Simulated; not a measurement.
**Molecular dynamics, with input and output: BH4O4 (charge −1)**

The run: molecular dynamics of BH4O4, charge −1. Method and program: RKS BLYP/6-31G*.

The geometry comes from this level: r2SCAN-D4/def2-SVPD. Figures and captions count atoms from 1; the log counts them from 0 in places.

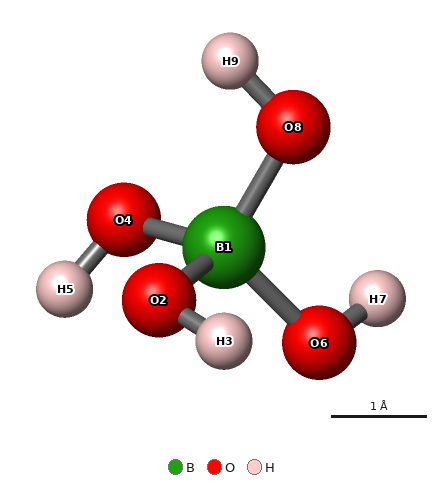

Fig. 1: The structure as given in the input (ball-and-stick view, seen at a tilt; atoms are numbered from 1 in the order of the input). Bond lengths as drawn: B–O 1.48 Å and H–O 0.96 Å.

## The input
```yaml
crystal:
  periodic: [false, false, false]
  atoms:
    - {symbol: B, position_ang: [0.001386, 0.000204, -0.001533]}
    - {symbol: O, position_ang: [0.011375, 0.046087, 1.481167]}
    - {symbol: H, position_ang: [-0.869208, 0.329293, 1.746535]}
    - {symbol: O, position_ang: [1.417098, -0.018850, -0.443262]}
    - {symbol: H, position_ang: [1.886309, 0.592052, 0.133532]}
    - {symbol: O, position_ang: [-0.774645, 1.175530, -0.466184]}
    - {symbol: H, position_ang: [-1.010750, 0.996564, -1.381729]}
    - {symbol: O, position_ang: [-0.648960, -1.202046, -0.576949]}
    - {symbol: H, position_ang: [-0.012594, -1.918844, -0.491568]}
basis:
  gaussian: {orbitals: "6-31G*"}
total_charge: -1
hamiltonian: {xc: {name: BLYP}}
md: {timestep: 0.5 fs, n_steps: 15, ensemble: nvt_nose_hoover, temperature: 1500, initial_velocities: maxwell_boltzmann, seed: 174}
scf: {omitted_lower_state_checks: [starts]}
```

Run on 4 threads of Arm Neoverse V1, 23 GiB of memory available, shared host.

Launch command:
```bash
dft run in.yaml --threads 4 --pin off --events-out ev --progress --plain --max-ram 3916MiB
```

## Output
```
Functional definition: BLYP
  name "BLYP"
  cite "Becke, Phys. Rev. A 38, 3098 (1988) doi:10.1103/PhysRevA.38.3098"
  cite "Lee, Yang & Parr, Phys. Rev. B 37, 785 (1988) doi:10.1103/PhysRevB.37.785"
  parameter beta = 0.0042
  parameter a = 0.04918
  parameter b = 0.132
  parameter c = 0.2533
  parameter d = 0.349
  exchange = b88_x(beta = beta)
  correlation = lyp_c(a = a, b = b, c = c, d = d)
these checks for a lower state are left out or cut short: starts
869 factors; their error is unknown
mean field evaluation 1: about -8924.7723 eV, gradient 6.4e1 eV
mean field evaluation 2: about -8909.9232 eV, gradient 1.1e2 eV
mean field evaluation 4: about -8931.6076 eV, gradient 3.1e-1 eV
mean field evaluation 8: about -8931.5647 eV, gradient 1.5e-1 eV
mean field evaluation 16: about -8931.5647 eV, gradient 3.5e-5 eV
mean field -8931.56472897 eV, -328.2289497577 hartree, gradient 3.5e-5 eV, S^2 0.000000; 0 other end points of the search recorded, 0 dependent functions left out
the calculation of the forces begins
reference -8931.56494118 eV, -328.2289575564 hartree; 21, 21 occupied and 62, 62 virtual orbitals, 869 factors
md step     0: t =     0.00 fs  T =  1500.0 K  F+E_penalty+E_count = -8931.56472897 eV  E_kin = 1.357230 eV  conserved = -8930.20749898 eV  (23 SCF iters)
these checks for a lower state are left out or cut short: starts, cluster_reference, orbital_swaps, neighbouring_geometries, increment
869 factors; their error is unknown
mean field -8931.53966641 eV, -328.2280287256 hartree, gradient 5.7e-6 eV, S^2 0.000000; 0 other end points of the search recorded, 0 dependent functions left out
[... from here on the field's lines of each further geometry are left out, up to the last ...]
md step     1: t =     0.50 fs  T =  1472.8 K  F+E_penalty+E_count = -8931.53966641 eV  E_kin = 1.332632 eV  conserved = -8930.20703493 eV  (27 SCF iters)
md step     2: t =     1.00 fs  T =  1417.6 K  F+E_penalty+E_count = -8931.48873075 eV  E_kin = 1.282684 eV  conserved = -8930.20604851 eV  (27 SCF iters)
md step     3: t =     1.50 fs  T =  1349.9 K  F+E_penalty+E_count = -8931.42667460 eV  E_kin = 1.221433 eV  conserved = -8930.20524856 eV  (27 SCF iters)
md step     4: t =     2.00 fs  T =  1282.8 K  F+E_penalty+E_count = -8931.36576496 eV  E_kin = 1.160713 eV  conserved = -8930.20506955 eV  (27 SCF iters)
md step     5: t =     2.50 fs  T =  1220.2 K  F+E_penalty+E_count = -8931.30936640 eV  E_kin = 1.104047 eV  conserved = -8930.20535484 eV  (27 SCF iters)
md step     6: t =     3.00 fs  T =  1158.6 K  F+E_penalty+E_count = -8931.25390128 eV  E_kin = 1.048324 eV  conserved = -8930.20564040 eV  (27 SCF iters)
md step     7: t =     3.50 fs  T =  1094.0 K  F+E_penalty+E_count = -8931.19538977 eV  E_kin = 0.989848 eV  conserved = -8930.20564171 eV  (28 SCF iters)
md step     8: t =     4.00 fs  T =  1026.1 K  F+E_penalty+E_count = -8931.13372365 eV  E_kin = 0.928451 eV  conserved = -8930.20542063 eV  (28 SCF iters)
md step     9: t =     4.50 fs  T =   958.2 K  F+E_penalty+E_count = -8931.07202004 eV  E_kin = 0.867008 eV  conserved = -8930.20521971 eV  (27 SCF iters)
md step    10: t =     5.00 fs  T =   893.3 K  F+E_penalty+E_count = -8931.01323073 eV  E_kin = 0.808280 eV  conserved = -8930.20522870 eV  (28 SCF iters)
md step    11: t =     5.50 fs  T =   831.5 K  F+E_penalty+E_count = -8930.95743855 eV  E_kin = 0.752359 eV  conserved = -8930.20543909 eV  (28 SCF iters)
md step    12: t =     6.00 fs  T =   770.2 K  F+E_penalty+E_count = -8930.90209689 eV  E_kin = 0.696935 eV  conserved = -8930.20561292 eV  (28 SCF iters)
md step    13: t =     6.50 fs  T =   708.1 K  F+E_penalty+E_count = -8930.84559275 eV  E_kin = 0.640726 eV  conserved = -8930.20541938 eV  (28 SCF iters)
md step    14: t =     7.00 fs  T =   649.6 K  F+E_penalty+E_count = -8930.79186646 eV  E_kin = 0.587746 eV  conserved = -8930.20478193 eV  (27 SCF iters)
the calculation of the forces begins
reference -8930.75121372 eV, -328.1990536235 hartree; 21, 21 occupied and 62, 62 virtual orbitals, 869 factors
these checks for a lower state are left out or cut short: starts
869 factors; their error is unknown
mean field -8930.75099930 eV, -328.1990457437 hartree, gradient 9.7e-6 eV, S^2 0.000000; 0 other end points of the search recorded, 0 dependent functions left out
the calculation of the forces begins
reference -8930.75121372 eV, -328.1990536235 hartree; 21, 21 occupied and 62, 62 virtual orbitals, 869 factors
md step    15: t =     7.50 fs  T =   605.2 K  F+E_penalty+E_count = -8930.75099930 eV  E_kin = 0.547607 eV  conserved = -8930.20417068 eV  (11 SCF iters)
```

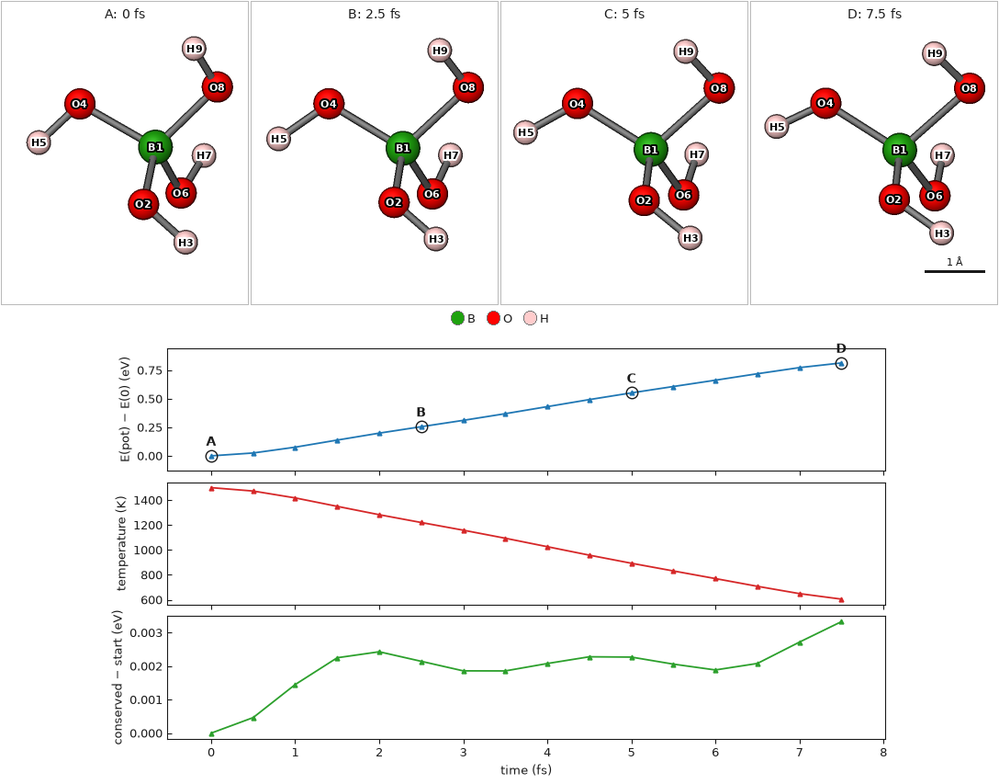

Fig. 2: Frames of the molecular dynamics (ball-and-stick, seen at a tilt) above the curves, on which the letters mark them. The trajectory kept here has 16 frames over 7.5 fs. The temperature starts at 1500 K, ranges from 605 to 1500 K and averages 805 K over the second half. The potential energy ends 0.814 eV above its first value. The conserved quantity stays within 0.0033 eV. After an unweighted best fit of the last frame on the first, the root-mean-square displacement is 0.17 Å, and H5 has moved furthest (0.28 Å).

```
Total energy: -8930.75121372 eV, -328.1990536235 hartree
Atom 0 at     0.064202     0.080753     0.026205 Å, force    -2.316740    -0.778511    -2.858829 eV/Å
Atom 1 at     0.005403     0.019657     1.378715 Å, force    -0.194074     0.406168     5.246552 eV/Å
Atom 2 at    -0.909153     0.057596     1.790195 Å, force     0.960486    -0.000704    -1.145918 eV/Å
Atom 3 at     1.483903    -0.039354    -0.399867 Å, force    -2.202418    -2.014852    -2.448348 eV/Å
Atom 4 at     2.150728     0.476132    -0.029552 Å, force     1.613648     2.046026     1.726464 eV/Å
Atom 5 at    -0.862249     1.203376    -0.463464 Å, force     1.133820     0.193896    -0.091619 eV/Å
Atom 6 at    -0.842163     1.115385    -1.438298 Å, force    -0.099266    -0.107110    -0.024044 eV/Å
Atom 7 at    -0.696863    -1.228184    -0.532041 Å, force     1.529619     0.567518    -0.234209 eV/Å
Atom 8 at     0.105912    -1.796047    -0.431642 Å, force    -0.425075    -0.312432    -0.170049 eV/Å
Dipole moment:     0.284338     0.124651     0.131091 e Å
Checks for a lower state left out: starts
```

## Trajectory as extended XYZ (Å, eV, eV/Å), 16 frames, from step=0 to step=15
```
9
Properties=species:S:1:pos:R:3:forces:R:3 step=0 time_fs=0.0 energy=-8931.56473 temperature=1500.0
B     0.0014    0.0002   -0.0015    0.0018  -0.0014   0.0061
O     0.0114    0.0461    1.4812    0.8489  -0.2215   0.3764
H    -0.8692    0.3293    1.7465   -0.7339   0.2471   0.0589
O     1.4171   -0.0188   -0.4433    0.1603  -0.6090  -0.7197
H     1.8863    0.5921    0.1335    0.2412   0.5009   0.5425
O    -0.7746    1.1755   -0.4662   -0.1311   0.6598   0.6790
H    -1.0108    0.9966   -1.3817   -0.1250  -0.2849  -0.7122
O    -0.6490   -1.2020   -0.5769   -0.8739   0.1728  -0.3467
H    -0.0126   -1.9188   -0.4916    0.6118  -0.4637   0.1157
9
Properties=species:S:1:pos:R:3:forces:R:3 step=1 time_fs=0.5 energy=-8931.53967 temperature=1472.8
B     0.0076    0.0059    0.0022   -0.2870  -0.0431  -0.1756
O     0.0096    0.0444    1.4721    1.6289  -0.3939   0.4205
H    -0.8567    0.3065    1.7522   -1.4608   0.4475   0.2503
O     1.4200   -0.0208   -0.4403    0.6442  -0.1019  -0.3320
H     1.9254    0.5966    0.1303   -0.2858  -0.0486   0.0565
O    -0.7807    1.1769   -0.4659   -0.0462   0.6467   0.6896
H    -1.0002    1.0078   -1.3876   -0.1039  -0.2959  -0.6990
O    -0.6527   -1.2040   -0.5738   -0.7364   0.3602  -0.3125
H    -0.0037   -1.9073   -0.4867    0.6470  -0.5709   0.1023
9
Properties=species:S:1:pos:R:3:forces:R:3 step=2 time_fs=1.0 energy=-8931.48873 temperature=1417.6
B     0.0138    0.0116    0.0059   -0.5731  -0.0793  -0.3731
O     0.0080    0.0427    1.4631    2.2358  -0.4884   0.5175
H    -0.8476    0.2848    1.7585   -2.0108   0.5697   0.4080
O     1.4230   -0.0227   -0.4374    1.1180   0.3422  -0.0159
H     1.9639    0.6011    0.1271   -0.7974  -0.5297  -0.3513
O    -0.7868    1.1784   -0.4655    0.0132   0.6138   0.5871
H    -0.9899    1.0182   -1.3952   -0.0596  -0.2852  -0.5757
O    -0.6565   -1.2059   -0.5706   -0.5223   0.4404  -0.2750
H     0.0067   -1.8972   -0.4817    0.5961  -0.5836   0.0784
9
Properties=species:S:1:pos:R:3:forces:R:3 step=3 time_fs=1.5 energy=-8931.42668 temperature=1349.9
B     0.0199    0.0173    0.0095   -0.8525  -0.1131  -0.5898
O     0.0067    0.0410    1.4542    2.5372  -0.4802   0.7294
H    -0.8434    0.2645    1.7657   -2.2502   0.5889   0.4714
O     1.4262   -0.0246   -0.4344    1.5286   0.6841   0.2000
H     2.0004    0.6043    0.1232   -1.2430  -0.9012  -0.6493
O    -0.7929    1.1799   -0.4650    0.0575   0.5675   0.3904
H    -0.9797    1.0280   -1.4042   -0.0029  -0.2591  -0.3620
O    -0.6604   -1.2077   -0.5676   -0.2336   0.4232  -0.2342
H     0.0185   -1.8885   -0.4764    0.4589  -0.5102   0.0441
9
Properties=species:S:1:pos:R:3:forces:R:3 step=4 time_fs=2.0 energy=-8931.36577 temperature=1282.8
B     0.0257    0.0230    0.0130   -1.1208  -0.1475  -0.8281
O     0.0059    0.0391    1.4454    2.4726  -0.3738   1.0988
H    -0.8446    0.2456    1.7741   -2.1185   0.5097   0.3978
O     1.4297   -0.0264   -0.4315    1.8481   0.9163   0.3163
H     2.0339    0.6054    0.1176   -1.5977  -1.1543  -0.8360
O    -0.7990    1.1816   -0.4645    0.0982   0.5146   0.1322
H    -0.9695    1.0372   -1.4140    0.0546  -0.2248  -0.0911
O    -0.6644   -1.2094   -0.5645    0.1123   0.3338  -0.1917
H     0.0314   -1.8809   -0.4710    0.2512  -0.3739   0.0018
9
Properties=species:S:1:pos:R:3:forces:R:3 step=5 time_fs=2.5 energy=-8931.30937 temperature=1220.2
B     0.0313    0.0286    0.0163   -1.3731  -0.1846  -1.0873
O     0.0054    0.0372    1.4368    2.0860  -0.2025   1.6251
H    -0.8508    0.2278    1.7835   -1.6611   0.3652   0.1857
O     1.4334   -0.0281   -0.4285    2.0651   1.0463   0.3459
H     2.0637    0.6037    0.1101   -1.8528  -1.2959  -0.9232
O    -0.8050    1.1833   -0.4639    0.1450   0.4612  -0.1499
H    -0.9592    1.0458   -1.4241    0.1030  -0.1888   0.1991
O    -0.6683   -1.2111   -0.5615    0.4879   0.2046  -0.1503
H     0.0449   -1.8743   -0.4657    0.0000  -0.2055  -0.0451
9
Properties=species:S:1:pos:R:3:forces:R:3 step=6 time_fs=3.0 energy=-8931.25390 temperature=1158.6
B     0.0366    0.0342    0.0193   -1.6048  -0.2260  -1.3637
O     0.0052    0.0353    1.4284    1.5010  -0.0114   2.2635
H    -0.8610    0.2110    1.7932   -1.0039   0.2007  -0.1249
O     1.4374   -0.0296   -0.4255    2.1752   1.0850   0.3026
H     2.0890    0.5989    0.1004   -2.0061  -1.3363  -0.9243
O    -0.8110    1.1851   -0.4634    0.2044   0.4114  -0.4208
H    -0.9487    1.0540   -1.4336    0.1360  -0.1559   0.4734
O    -0.6722   -1.2128   -0.5585    0.8623   0.0673  -0.1133
H     0.0584   -1.8682   -0.4604   -0.2642  -0.0348  -0.0924
9
Properties=species:S:1:pos:R:3:forces:R:3 step=7 time_fs=3.5 energy=-8931.19539 temperature=1094.0
B     0.0416    0.0397    0.0221   -1.8115  -0.2726  -1.6498
O     0.0053    0.0333    1.4204    0.8594   0.1616   2.9466
H    -0.8736    0.1947    1.8027   -0.2915   0.0538  -0.4746
O     1.4417   -0.0309   -0.4224    2.1734   1.0392   0.1955
H     2.1094    0.5909    0.0884   -2.0545  -1.2826  -0.8493
O    -0.8170    1.1869   -0.4629    0.2793   0.3676  -0.6527
H    -0.9378    1.0618   -1.4421    0.1508  -0.1289   0.7043
O    -0.6759   -1.2144   -0.5555    1.2078  -0.0525  -0.0834
H     0.0713   -1.8621   -0.4554   -0.5132   0.1142  -0.1365
9
Properties=species:S:1:pos:R:3:forces:R:3 step=8 time_fs=4.0 energy=-8931.13372 temperature=1026.1
B     0.0461    0.0452    0.0245   -1.9891  -0.3247  -1.9354
O     0.0055    0.0314    1.4128    0.2706   0.2959   3.6099
H    -0.8869    0.1784    1.8111    0.3633  -0.0549  -0.8086
O     1.4464   -0.0321   -0.4192    2.0498   0.9092   0.0276
H     2.1250    0.5798    0.0745   -1.9897  -1.1352  -0.7021
O    -0.8230    1.1888   -0.4625    0.3696   0.3307  -0.8266
H    -0.9266    1.0693   -1.4488    0.1477  -0.1090   0.8726
O    -0.6795   -1.2161   -0.5525    1.5028  -0.1376  -0.0628
H     0.0830   -1.8558   -0.4507   -0.7249   0.2256  -0.1745
9
Properties=species:S:1:pos:R:3:forces:R:3 step=9 time_fs=4.5 energy=-8931.07202 temperature=958.2
B     0.0502    0.0506    0.0264   -2.1346  -0.3820  -2.2080
O     0.0057    0.0295    1.4058   -0.2039   0.3865   4.2052
H    -0.8993    0.1621    1.8175    0.8960  -0.1208  -1.0901
O     1.4514   -0.0331   -0.4161    1.7887   0.6887  -0.2040
H     2.1358    0.5660    0.0588   -1.7971  -0.8889  -0.4821
O    -0.8289    1.1908   -0.4623    0.4731   0.3004  -0.9306
H    -0.9150    1.0766   -1.4535    0.1287  -0.0962   0.9667
O    -0.6828   -1.2178   -0.5496    1.7327  -0.1783  -0.0529
H     0.0929   -1.8490   -0.4464   -0.8836   0.2905  -0.2042
9
Properties=species:S:1:pos:R:3:forces:R:3 step=10 time_fs=5.0 energy=-8931.01323 temperature=893.3
B     0.0538    0.0559    0.0279   -2.2458  -0.4439  -2.4540
O     0.0059    0.0277    1.3993   -0.5416   0.4381   4.7019
H    -0.9096    0.1454    1.8213    1.2814  -0.1485  -1.3002
O     1.4566   -0.0341   -0.4130    1.3712   0.3682  -0.5044
H     2.1424    0.5501    0.0420   -1.4583  -0.5353  -0.1863
O    -0.8347    1.1928   -0.4622    0.5862   0.2760  -0.9588
H    -0.9031    1.0836   -1.4558    0.0974  -0.0899   0.9805
O    -0.6859   -1.2195   -0.5466    1.8890  -0.1701  -0.0544
H     0.1007   -1.8414   -0.4425   -0.9795   0.3053  -0.2243
9
Properties=species:S:1:pos:R:3:forces:R:3 step=11 time_fs=5.5 energy=-8930.95744 temperature=831.5
B     0.0570    0.0612    0.0288   -2.3220  -0.5094  -2.6595
O     0.0060    0.0260    1.3936   -0.7409   0.4590   5.0817
H    -0.9168    0.1284    1.8219    1.5159  -0.1461  -1.4315
O     1.4621   -0.0349   -0.4100    0.7849  -0.0580  -0.8755
H     2.1454    0.5329    0.0247   -0.9607  -0.0705   0.1841
O    -0.8405    1.1948   -0.4622    0.7044   0.2563  -0.9100
H    -0.8910    1.0904   -1.4558    0.0577  -0.0890   0.9128
O    -0.6887   -1.2213   -0.5437    1.9672  -0.1119  -0.0679
H     0.1062   -1.8331   -0.4393   -1.0065   0.2697  -0.2341
9
Properties=species:S:1:pos:R:3:forces:R:3 step=12 time_fs=6.0 energy=-8930.90210 temperature=770.2
B     0.0596    0.0663    0.0291   -2.3641  -0.5770  -2.8118
O     0.0061    0.0243    1.3887   -0.8067   0.4581   5.3329
H    -0.9204    0.1111    1.8192    1.6027  -0.1224  -1.4825
O     1.4676   -0.0358   -0.4071    0.0415  -0.5779  -1.3058
H     2.1461    0.5155    0.0079   -0.3148   0.4911   0.6144
O    -0.8461    1.1969   -0.4624    0.8230   0.2398  -0.7871
H    -0.8788    1.0970   -1.4536    0.0141  -0.0920   0.7665
O    -0.6911   -1.2230   -0.5407    1.9663  -0.0050  -0.0933
H     0.1093   -1.8242   -0.4366   -0.9620   0.1853  -0.2333
9
Properties=species:S:1:pos:R:3:forces:R:3 step=13 time_fs=6.5 energy=-8930.84559 temperature=708.1
B     0.0616    0.0712    0.0288   -2.3746  -0.6452  -2.9000
O     0.0059    0.0227    1.3845   -0.7408   0.4437   5.4473
H    -0.9202    0.0934    1.8129    1.5425  -0.0853  -1.4525
O     1.4732   -0.0368   -0.4044   -0.7980  -1.1447  -1.7593
H     2.1461    0.4993   -0.0074    0.4210   1.1002   1.0649
O    -0.8517    1.1990   -0.4627    0.9370   0.2252  -0.5983
H    -0.8665    1.1034   -1.4496   -0.0291  -0.0974   0.5500
O    -0.6933   -1.2248   -0.5378    1.8882   0.1481  -0.1303
H     0.1100   -1.8148   -0.4344   -0.8462   0.0555  -0.2217
9
Properties=species:S:1:pos:R:3:forces:R:3 step=14 time_fs=7.0 energy=-8930.79187 temperature=649.6
B     0.0632    0.0761    0.0278   -2.3573  -0.7127  -2.9167
O     0.0057    0.0211    1.3812   -0.5392   0.4237   5.4190
H    -0.9163    0.0756    1.8032    1.3310  -0.0422  -1.3404
O     1.4787   -0.0380   -0.4020   -1.6054  -1.6652  -2.1687
H     2.1471    0.4857   -0.0203    1.1219   1.6608   1.4650
O    -0.8570    1.2012   -0.4630    1.0418   0.2105  -0.3587
H    -0.8542    1.1095   -1.4443   -0.0678  -0.1032   0.2786
O    -0.6952   -1.2265   -0.5349    1.7388   0.3419  -0.1779
H     0.1088   -1.8053   -0.4328   -0.6636  -0.1136  -0.2001
9
Properties=species:S:1:pos:R:3:forces:R:3 step=15 time_fs=7.5 energy=-8930.75100 temperature=605.2
B     0.0642    0.0808    0.0262   -2.3167  -0.7785  -2.8588
O     0.0054    0.0197    1.3787   -0.1941   0.4062   5.2466
H    -0.9092    0.0576    1.7902    0.9605  -0.0007  -1.1459
O     1.4839   -0.0394   -0.3999   -2.2024  -2.0149  -2.4483
H     2.1507    0.4761   -0.0296    1.6136   2.0460   1.7265
O    -0.8622    1.2034   -0.4635    1.1338   0.1939  -0.0916
H    -0.8422    1.1154   -1.4383   -0.0993  -0.1071  -0.0240
O    -0.6969   -1.2282   -0.5320    1.5296   0.5675  -0.2342
H     0.1059   -1.7960   -0.4316   -0.4251  -0.3124  -0.1700
```

## Key numbers

| quantity | value |
| --- | --- |
| outcome | finished |
| mean temperature over the second half | 805 K |
| trajectory | 15 steps, 7.5 fs |
| ensemble | nvt_nose_hoover |
| temperature in the input | 1500 K |
| time step | 0.5 fs |
| potential energy (last step) | −8930.7512 eV |
| SCF solution under orbital rotations (last step) | stable |
| largest force (length of the vector) (last step) | 5.266 eV/Å |
| wall time | 11 s (CPU time 37 s) |
| peak memory | 0.43 GiB |

So short a trajectory is not equilibrated. The mean temperature stays far from the 1500 K of the thermostat over the second half: the run isn't equilibrated.
